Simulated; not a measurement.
# Lattice dynamics of GaP (R-3m)

Wanted: vibrations and spectra of GaP (R-3m); the cell is already relaxed.

Main program and level: unnamed code; DFT LDA, scalar-relativistic, plane waves, PseudoDojo norm-conserving pseudopotentials.

## (1) Set-up

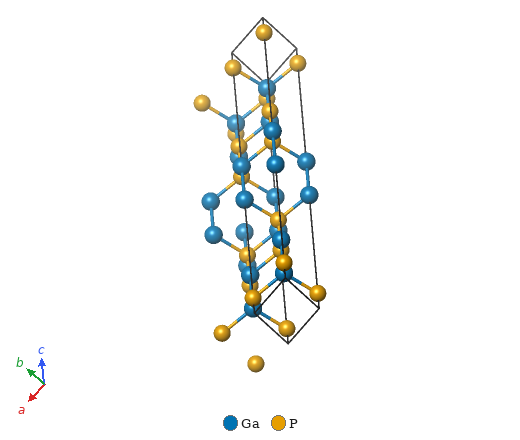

The starting structure, seen from a free direction (gallium blue, phosphorus orange). 2×1×1 cells are drawn. This picture shows the conventional cell, with its axes. Bonds to atoms that aren't drawn are left out. Some periodic images of atoms are drawn too.

## (2) Zone-centre response

The cell comes from relaxations at this level that are not shown. The zone centre is the only wavevector solved here; it holds the modes that light can see, as far as symmetry allows. The response to a homogeneous field gives the Born charges and the dielectric tensor, and its change with displacement the Raman tensors.

Input file input.yaml:

```yaml
crystal:
  lattice:
    - [1.8969017321, 1.0951767256, 6.2915397606]
    - [-1.8969017321, 1.0951767256, 6.2915397606]
    - [0.0, -2.1903534513, 6.2915397606]
  atoms:
    - { symbol: Ga, position: [0.4359191569, 0.4359191569, 0.4359191569] }
    - { symbol: Ga, position: [0.5640808431, 0.5640808431, 0.5640808431] }
    - { symbol: P, position: [0.0580433647, 0.0580433647, 0.0580433647] }
    - { symbol: P, position: [0.9419566353, 0.9419566353, 0.9419566353] }
kpoints:
  mp_grid: { grid: [9, 9, 9] }
hamiltonian:
  xc: lda
  pseudopotentials: { kind: nc, accuracy: standard }
scf:
  occupations: { method: fixed }
output:
  eigenvalues: true
phonons:
  method: dfpt
  dielectric: true
  rigid_motions: translations
  raman: true
```

Run with:

```
dft run input.yaml --threads 4 --pin off --max-ram 7168MiB --backend cpu --events-out ev --progress --plain --runs-dir out
```

Output:

```text
Engine: dft, aarch64-unknown-linux-gnu
Pseudopotentials: kind: nc
Pseudopotential: Ga, nc, valence charge 13, recommended cutoff 1088.45545 eV (normal), Ga.nc.paw (PseudoDojo's, or run here from an input of PseudoDojo's; its table is named by hamiltonian.pseudopotentials.accuracy)
Pseudopotential: P, nc, valence charge 5, recommended cutoff 653.07327 eV (normal), P.nc.paw (PseudoDojo's, or run here from an input of PseudoDojo's; its table is named by hamiltonian.pseudopotentials.accuracy)
Functional definition: SPW92
  exchange = slater_x
  correlation = pw_c
Crystal: 4 atoms, lattice volume = 78.422 Å³
Basis set: ecut = 1088.45545 eV, 6357 PW (Γ), exchange–correlation on 144×144×144 points (8 copies of the dense FFT grid, shifted against one another)
Bands: 22, of which v1, the nominal top of the filled ones, is band 18 counted from 1 (17 counted from 0)
Symmetry: 12 space group operations
k-points: 205 of 729 (irreducible under 2 space group operations, time reversal used)
Non-local potential: Ga, projectors of the file, l = 0: 2, l = 1: 2, l = 2: 2
Non-local potential: P, projectors of the file, l = 0: 2, l = 1: 2, l = 2: 2
Initial density: superposition of atomic densities (chi_scale 0.1, normalization cell, long waves kept (reshape's long-wave potential 0.09 eV rms))
Initial wavefunctions: pseudopotential atomic-orbital guess
Functional: x = slater, c = lda
SCF iter   1: F=—  HF=-4536.017490 eV  |F-HF|=—  |Δ(HF+E_count)|=         —  Δρ=4.11e-2  dr2=1.46e0  ethr=3.10e-3  ⟨swp⟩=5.1  Hψ=19056  notcnv=0  defer=359
preconditioner: auto → Resta (q_TF=auto, 2.396 Å⁻¹)  ε∞=4.3  [insulator: Δε(μ)=0.934 eV  Ē_g=13.938 eV  n_scr=22 (ndim 8)  ℏωp=25.2 eV  f_vac=0.000  ε∞_Penn≈4.3]
SCF iter   2: F=—  HF=-4535.716122 eV  |F-HF|=—  |Δ(HF+E_count)|=   3.01e-1  Δρ=2.30e-2  dr2=4.08e-1  ethr=3.10e-3  ⟨swp⟩=2.1  Hψ=6383  notcnv=0  defer=358
SCF iter   3: F=—  HF=-4535.602191 eV  |F-HF|=—  |Δ(HF+E_count)|=   1.14e-1  Δρ=3.01e-3  dr2=9.81e-3  ethr=1.13e-3  ⟨swp⟩=2.3  Hψ=5828  notcnv=0  defer=410
SCF iter   4: F=—  HF=-4535.602610 eV  |F-HF|=—  |Δ(HF+E_count)|=   4.19e-4  Δρ=1.07e-3  dr2=8.53e-4  ethr=2.73e-5  ⟨swp⟩=3.2  Hψ=8727  notcnv=0  defer=410
SCF iter   5: F=—  HF=-4535.602760 eV  |F-HF|=—  |Δ(HF+E_count)|=   1.49e-4  Δρ=3.14e-4  dr2=7.45e-5  ethr=2.37e-6  ⟨swp⟩=2.0  Hψ=8593  notcnv=0  defer=410
SCF iter   6: F=—  HF=-4535.602749 eV  |F-HF|=—  |Δ(HF+E_count)|=   1.11e-5  Δρ=7.71e-5  dr2=2.52e-6  ethr=2.07e-7  ⟨swp⟩=2.0  Hψ=8161  notcnv=0  defer=360
SCF iter   7: F=—  HF=-4535.602864 eV  |F-HF|=—  |Δ(HF+E_count)|=   1.16e-4  Δρ=1.15e-5  dr2=8.42e-8  ethr=7.01e-9  ⟨swp⟩=2.0  Hψ=8200  notcnv=0  defer=91
SCF iter   8: F=—  HF=-4535.602864 eV  |F-HF|=—  |Δ(HF+E_count)|=   3.46e-8  Δρ=2.29e-6  dr2=3.75e-9  ethr=2.34e-10  ⟨swp⟩=2.0  Hψ=8177  notcnv=0  defer=91
SCF iter   9: F=-4535.602864 eV  HF=-4535.602864 eV  |F-HF|=1.09e-11  |Δ(HF+E_count)|=  1.56e-10  Δρ=3.78e-7  dr2=8.97e-11  ethr=1.00e-12  ⟨swp⟩=9.2  Hψ=35420  notcnv=0
SCF 1 converged in 9 iterations: F = -4535.602864 eV  dr2 = 8.97e-11
NSCF: frozen V_eff on 10 k-points
DFPT response loops at Γ: preconditioner auto → Resta (q_TF=auto, 2.396 Å⁻¹)  ε∞=9.0 (no band partly filled); β = 1.00, the filter's whole step (`scf.mixing.beta` (0.50) is not read by the response loops at its default; to damp them type it under 1.00, their step now; it binds the ground state too); Broyden in place of MSR1
── the response to a field inside a basis, on 12×12×12 k-points: an SCF that follows is theirs, and a resumed run solves both again ──
Bands: 19, of which v1, the nominal top of the filled ones, is band 18 counted from 1 (17 counted from 0)
k-points: 182
Initial density: handed on by an earlier stage of this run
Initial wavefunctions: pseudopotential atomic-orbital guess (no wavefunctions were taken with the density)
Eigensolver: Dense (182 Hₖ)
SCF iter   1: F=—  HF=-4535.591755 eV  |F-HF|=—  |Δ(HF+E_count)|=         —  Δρ=1.02e-4  dr2=1.94e-6  ethr=1.00e-1
preconditioner: auto → Resta (q_TF=auto, 2.396 Å⁻¹)  ε∞=5.0  [insulator: Δε(μ)=0.713 eV  Ē_g=12.558 eV  n_scr=22 (ndim 8)  ℏωp=25.2 eV  f_vac=0.002  ε∞_Penn≈5.0]
SCF iter   2: F=—  HF=-4535.591756 eV  |F-HF|=—  |Δ(HF+E_count)|=   2.85e-7  Δρ=5.28e-5  dr2=5.31e-7  ethr=5.38e-9
SCF iter   3: F=—  HF=-4535.591756 eV  |F-HF|=—  |Δ(HF+E_count)|=   1.39e-7  Δρ=4.00e-6  dr2=1.49e-8  ethr=1.48e-9
SCF iter   4: F=—  HF=-4535.591756 eV  |F-HF|=—  |Δ(HF+E_count)|=  1.51e-10  Δρ=1.23e-6  dr2=8.68e-10  ethr=4.13e-11
SCF iter   5: F=-4535.591756 eV  HF=-4535.591756 eV  |F-HF|=2.55e-11  |Δ(HF+E_count)|=  2.76e-10  Δρ=3.21e-7  dr2=5.82e-11  ethr=2.41e-12
SCF 1 converged in 5 iterations: F = -4535.591756 eV  dr2 = 5.82e-11
DFPT response loops at Γ: preconditioner auto → Resta (q_TF=auto, 2.396 Å⁻¹)  ε∞=9.2 (no band partly filled); β = 1.00, the filter's whole step (`scf.mixing.beta` (0.50) is not read by the response loops at its default; to damp them type it under 1.00, their step now; it binds the ground state too); Broyden in place of MSR1
DFPT response loops at Γ: mixed as the last ones told, above
WARN: field response: ε∞ stands inside a basis, on 12×12×12 points; the force constants stand on the 9×9×9 k-mesh, whose period is 10.98 times the interband length at k = (0.0000, 0.0000, 0.0000), direct gap 1.145 eV, under 14: take them and everything formed from them as unconverged, and compare with a denser kpoints.mp_grid
SCF converged after 9 iterations
Free energy (F): -4535.602864 eV
Harris-Foulkes:  -4535.602864 eV  (|F-HF|=1.09e-11)
Internal energy: -4535.602864 eV  (E = F + TS)
E sigma→0 (E₀):  -4535.602864 eV
Fermi energy:    8.107891 eV
--- Per-component energies (eV) ---
  E_band       = -94.243422
  E_kinetic    = 3539.201190
  E_local      = -3666.494205  (includes V_loc(G=0)·N_el)
  E_nonlocal   = -2007.892137
  E_hartree    = 1447.226464
  E_xc         = -1232.562184
  E_vxc        = -853.510995  (∫ρ·V_xc dr)
  E_ewald      = -2615.081992
  E_smearing   = -0.000000  (= −TS)
  E_closure    = 0.000000  (closes the sum)
  Σ components = -4535.602864   (vs F -4535.602864, Δ=0.00e0)
--- Band table (eV; the first three rows and the last of 205) ---
  k-point 0: bands = [... 14 lower, 6.2640, 7.8592, 8.1079, 8.1079, 9.2533, 9.9599, 10.8290, 11.7206]
  k-point 1: bands = [... 14 lower, 6.0882, 6.9192, 7.6190, 7.7561, 10.0475, 10.3753, 11.0494, 12.0196]
  k-point 2: bands = [... 14 lower, 5.1340, 5.7085, 6.9608, 7.0930, 10.3197, 10.6420, 11.0341, 13.0101]
  k-point 204: bands = [... 14 lower, 5.4790, 6.1339, 7.0280, 7.6325, 10.0737, 10.9452, 11.9095, 12.1893]
--- Phonons (Γ-DFPT): 4 representative perturbations + reference, on 205 of 729 k-points (Σ response iterations 14) ---
  k mesh reduced under 2 symmetry operations, with k and −k counted as one. Each operation leaves every solved perturbation unchanged. A smaller set is not considered because the run solves the response to a homogeneous field
  ASR residual: 2.603e-4 → 0.000e0 eV/Å²; symmetrization residual: 2.429e-5 eV/Å²
  ASR residual per site (eV/Å²): 2.60e-4 2.60e-4 3.59e-5 3.59e-5
  Γ frequencies (cm⁻¹): 0.00 0.00 0.00 71.17 71.17 266.00 280.99 338.53 338.53 373.76 373.76 463.64
  ε∞ (high-frequency dielectric tensor):
       11.800187     0.000000     0.000000
        0.000000    11.800187    -0.000000
        0.000000    -0.000000    14.202880
  ε⁰ (static dielectric tensor: ions relaxed, cell fixed):
       12.877619    -0.000000     0.000000
       -0.000000    12.877619    -0.000000
        0.000000    -0.000000    15.165299
  ε⁰ − ε∞ (ionic part):
        1.077432    -0.000000    -0.000000
       -0.000000     1.077432     0.000000
       -0.000000     0.000000     0.962418
  softest optical mode at Γ: 71.17 cm⁻¹; the repairs (sum rule, projections) moved no ω² at Γ by more than (1.89 cm⁻¹)²
  Born effective charges Z* (e; rows j = field, columns β = displacement):
    site 0:
         1.45264   -0.00000   -0.00000
        -0.00000    1.45264    0.00000
        -0.00000    0.00000    1.13958
    site 1:
         1.45264   -0.00000   -0.00000
        -0.00000    1.45264    0.00000
        -0.00000    0.00000    1.13958
    site 2:
        -1.45264    0.00000    0.00000
         0.00000   -1.45264   -0.00000
         0.00000   -0.00000   -1.13958
    site 3:
        -1.45264    0.00000    0.00000
         0.00000   -1.45264   -0.00000
         0.00000   -0.00000   -1.13958
  Z* charge neutrality: 6.292e-3 e pre-enforcement
  solved inside a basis spanned on kpoints, on 12×12×12 k-points transformed towards the longest dipole: ε∞ is read to err by 5.4e-2, Z* by 1.7e-2 e (field_mesh: kpoints solves on kpoints); Z* is corrected for what the basis lacks
  Raman tensors (in the event stream and the table raman_tensors.tsv): an entry may err by 1.2e1 Å², one of the second-order susceptibility by 9.0e-19 pm/V (basis, points and sum rule); their sum over the sites missed zero by 3.775e-15 Å² ahead of its enforcement
  optical modes at Γ without the LO–TO term, one row a degenerate level:
      ω (cm⁻¹)  modes    IR ((D/Å)²/amu)  static Raman (Å⁴/amu)  depolarisation
         71.17      2             0.0000               186.5944           0.750
        266.00      1             0.0000               355.9266           0.540
        280.99      1             2.7940                 0.0000               —
        338.53      2             9.0800                 0.0000               —
        373.76      2             0.0000               136.9786           0.750
        463.64      1             0.0000              2607.2830           0.243
  optical modes at Γ + LO–TO along q̂ = [1.0000, 0.0000, 0.0000]:
      ω (cm⁻¹)  modes    IR ((D/Å)²/amu)  static Raman (Å⁴/amu)  depolarisation
         71.17      2             0.0000               186.5944           0.750
        266.00      1             0.0000               355.9266           0.540
        280.99      1             2.7940                 0.0000               —
        338.53      1             4.5400                 0.0000               —
        353.64      1             4.5400                 0.0000               —
        373.76      2             0.0000               136.9786           0.750
        463.64      1             0.0000              2607.2830           0.243
  optical modes at Γ + LO–TO along q̂ = [0.0000, 1.0000, 0.0000]:
      ω (cm⁻¹)  modes    IR ((D/Å)²/amu)  static Raman (Å⁴/amu)  depolarisation
         71.17      2             0.0000               186.5944           0.750
        266.00      1             0.0000               355.9266           0.540
        280.99      1             2.7940                 0.0000               —
        338.53      1             4.5400                 0.0000               —
        353.64      1             4.5400                 0.0000               —
        373.76      2             0.0000               136.9786           0.750
        463.64      1             0.0000              2607.2830           0.243
  optical modes at Γ + LO–TO along q̂ = [0.0000, 0.0000, 1.0000]:
      ω (cm⁻¹)  modes    IR ((D/Å)²/amu)  static Raman (Å⁴/amu)  depolarisation
         71.17      2             0.0000               186.5944           0.750
        266.00      1             0.0000               355.9266           0.540
        290.36      1             2.7940                 0.0000               —
        338.53      2             9.0800                 0.0000               —
        373.76      2             0.0000               136.9786           0.750
        463.64      1             0.0000              2607.2830           0.243
```

Elapsed: 57 min, on 4 threads of Arm Neoverse N1, shared host; peak memory 5 GiB; 3.5 h of CPU time.

In the SCF lines HF is the Harris–Foulkes energy and dr2 the Hartree energy of the density residual, in eV; the loop may stop once dr2 is under the threshold and the program's other checks hold. Hψ counts applications of the Hamiltonian.

This step gave:

- gap on the k-mesh: 0.7484 eV
- volume per atom: 19.61 Å³
- sum-rule residual before enforcement: 2.60e-4 eV/Å²
- miss of the charge sum rule: 0.006292 e
- estimated error of the dielectric tensor: 0.05357
- estimated error of the Born charges: 0.01674 e
- point group: -3m
- highest optical mode at the zone centre (no LO-TO term): 463.6 cm⁻¹
- lowest optical zone-centre mode: 71.17 cm⁻¹
- mean high-frequency dielectric constant: 12.60
- largest Born charge (third of the trace): 1.348 e
- mean static dielectric constant: 13.64
- top of the zone-centre spectrum with the field: 463.6 cm⁻¹

Without the LO-TO term. Patterns of degenerate modes are one choice out of their space. Modes at Γ, with each element's share of the kinetic energy:

```csv
mode,frequency (cm⁻¹),symmetry,Ga %,P %
1,0.0,acoustic,69,31
2,0.0,acoustic,69,31
3,0.0,acoustic,69,31
4,71.2,Eg,74,26
5,71.2,Eg,74,26
6,266.0,A1g,98,2
7,281.0,A2u,31,69
8,338.5,Eu,31,69
9,338.5,Eu,31,69
10,373.8,Eg,26,74
11,373.8,Eg,26,74
12,463.6,A1g,2,98
```

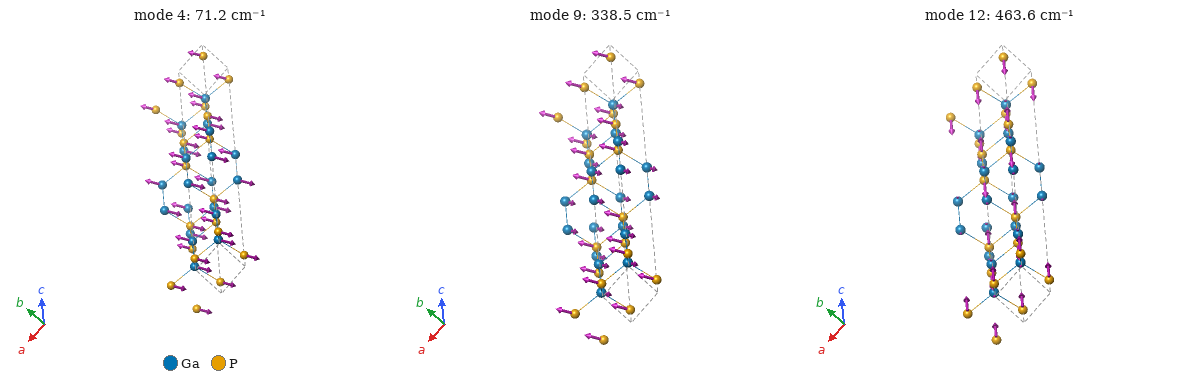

Displacement patterns of modes 4, 9 and 12 at Γ; arrows are exaggerated. Bonds to atoms that aren't drawn are left out. 2×1×1 conventional cells are drawn. Some periodic images of atoms are drawn too.

Optical modes at the zone centre, without and with the macroscopic field of the longitudinal modes; each column is sorted by frequency, so a row need not hold one and the same mode. Modes with and without the field, by row:

```csv
rank among optical modes,no field (cm⁻¹),"q along (1, 0, 0) (cm⁻¹)","q along (0, 0, 1) (cm⁻¹)"
1,71.2,71.2,71.2
2,71.2,71.2,71.2
3,266,266,266
4,281,281,290.4
5,338.5,338.5,338.5
6,338.5,353.6,338.5
7,373.8,373.8,373.8
8,373.8,373.8,373.8
9,463.6,463.6,463.6
```

Born charge (rows field, columns displacement) (e), principal values of the symmetric part by kind of site:

```csv
atom,atoms with these values,low,middle,high,mean
Ga1,2,1.14,1.45,1.45,1.35
P3,2,-1.45,-1.45,-1.14,-1.35
```

In full for P3:

```
-1.45  0.00  0.00
 0.00 -1.45  0.00
 0.00  0.00 -1.14
```

High-frequency dielectric tensor:

```
11.80  0.00  0.00
 0.00 11.80  0.00
 0.00  0.00 14.20
```

Static dielectric tensor (ions relaxed, fixed cell):

```
12.88  0.00  0.00
 0.00 12.88  0.00
 0.00  0.00 15.17
```

Transverse modes. Infrared lines, with heights relative to the strongest:

```csv
position (cm⁻¹),label,relative intensity
71,Eg,0.0
266,A1g,0.0
281,A2u,31
338,Eu,100
374,Eg,0.0
464,A1g,0.0
```

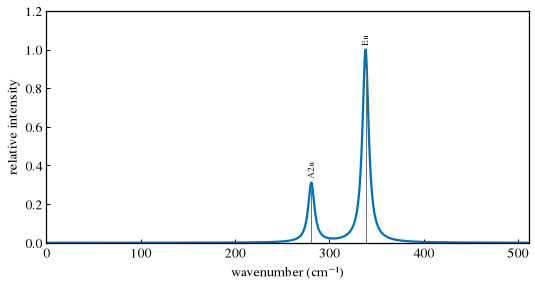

The infrared spectrum, broadened with Lorentzians of width 8 cm⁻¹; bars mark the lines.

Activity x (w_L - w)^4 (n + 1)/w, 532 nm, 300 K; the tensors are static ones, while 532 nm light lies above the computed direct gap, where resonance would change the heights; modes without the macroscopic field alone. Lines of the Raman spectrum (strongest = 100):

```csv
position (cm⁻¹),label,relative intensity
71,Eg,100
266,A1g,20
281,A2u,0.0
338,Eu,0.0
374,Eg,4.5
464,A1g,64
```

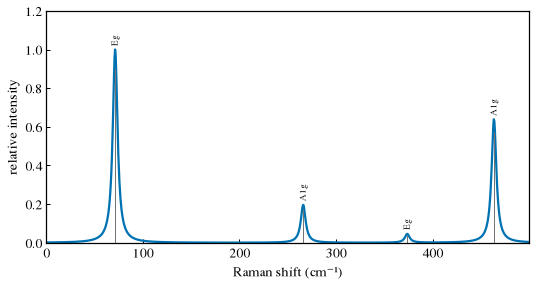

The Raman spectrum, broadened with Lorentzians of width 6 cm⁻¹; bars mark the lines.

Before it was imposed, the acoustic sum rule was missed by 2.6e-4 eV/Å² and the charge sum rule by 0.0063 e. Small misses are needed for a sound result but don't prove that mesh and cutoff are converged. The lowest optical mode is real, 71.2 cm⁻¹.

The log warns of the k mesh: “the force constants stand on the 9×9×9 k-mesh, whose period is 10.98 times the interband length at k = (0.0000, 0.0000, 0.0000), direct gap 1.145 eV, under 14: take them and everything formed from them as unconverged”.

## (3) Another isotope

An isotope changes the mass and not the force constants, so no new electronic calculation is needed; the shifts show which modes move this element.

The same force constants with the mass of Ga changed from 69.723 to 70.925 u (phonopy, no LO-TO term). Both lists are sorted by frequency; levels can cross, so a row need not hold one and the same mode. Modes under 3 cm⁻¹ are left out. Isotope shifts, by row:

```csv
q,rank,natural mass (cm⁻¹),changed mass (cm⁻¹)
0 0 0,4,71.17,70.72
0 0 0,5,71.17,70.72
0 0 0,6,266,263.8
0 0 0,7,281,280.3
0 0 0,8,338.5,337.6
0 0 0,9,338.5,337.6
0 0 0,10,373.8,372.9
0 0 0,11,373.8,372.9
0 0 0,12,463.6,463.6
```

A mode of this element alone would shift by -0.85 %. The highest zone-centre frequency without the field goes from 463.6 to 463.6 cm⁻¹ (-0.0 %). The product of the frequency ratios over all optical modes at Γ is 0.967; the product rule, (m/m′)^(3k/2) (M′/M)^(3/2) with k = 2 such atoms and M the mass of the cell, gives 0.967.

## (4) Outcome

```yaml
space_group_within_0p01_a: R-3m
volume_per_atom: 19.6 Å³
gap_on_the_k_mesh: 0.748 eV
highest_optical_mode_at_the_zone_centre_no_lo_to_term: 464 cm⁻¹
top_of_the_zone_centre_spectrum_with_the_field: 464 cm⁻¹
lowest_optical_zone_centre_mode: 71.2 cm⁻¹
mean_high_frequency_dielectric_constant: 12.6
mean_static_dielectric_constant: 13.6
largest_born_charge_third_of_the_trace: 1.35 e
imaginary_modes_at_gamma_the_only_wavevector_solved: none
```

The structure is stable against zone-centre distortions, since no mode there is imaginary; other wavevectors were not solved, so zone-boundary instabilities are untested. Without the field, the optical modes at Γ span 71 to 464 cm⁻¹. No dispersion was computed. The highest mode in this list at Γ, 463.6 cm⁻¹, is mostly motion of P (98 % of the kinetic energy). The macroscopic field leaves the top of the zone-centre spectrum where it is. Lattice motion raises the mean dielectric constant from 12.60 to 13.64. The strongest infrared line is at 338 cm⁻¹. Averaged over orientations, the strongest Raman line at 532 nm and 300 K is at 71 cm⁻¹. The tensors are the static, non-resonant ones, while 532 nm light (2.33 eV) lies above the computed gap. With the field response the log warns that the k mesh is coarse for the force constants too, so the frequencies may not be converged. These are harmonic frequencies at zero temperature: anharmonic shifts, linewidths and thermal expansion are left out.

[Logs are printed without paths, hosts, clocks, repeated set-up lines and the standing remarks that a program may print on its own settings, such as how far it seeks lower states.]

[Hosts, paths, dates, database ids (printed as entryN), source tags and the programs' standing remarks are cut or masked in the printed files.]
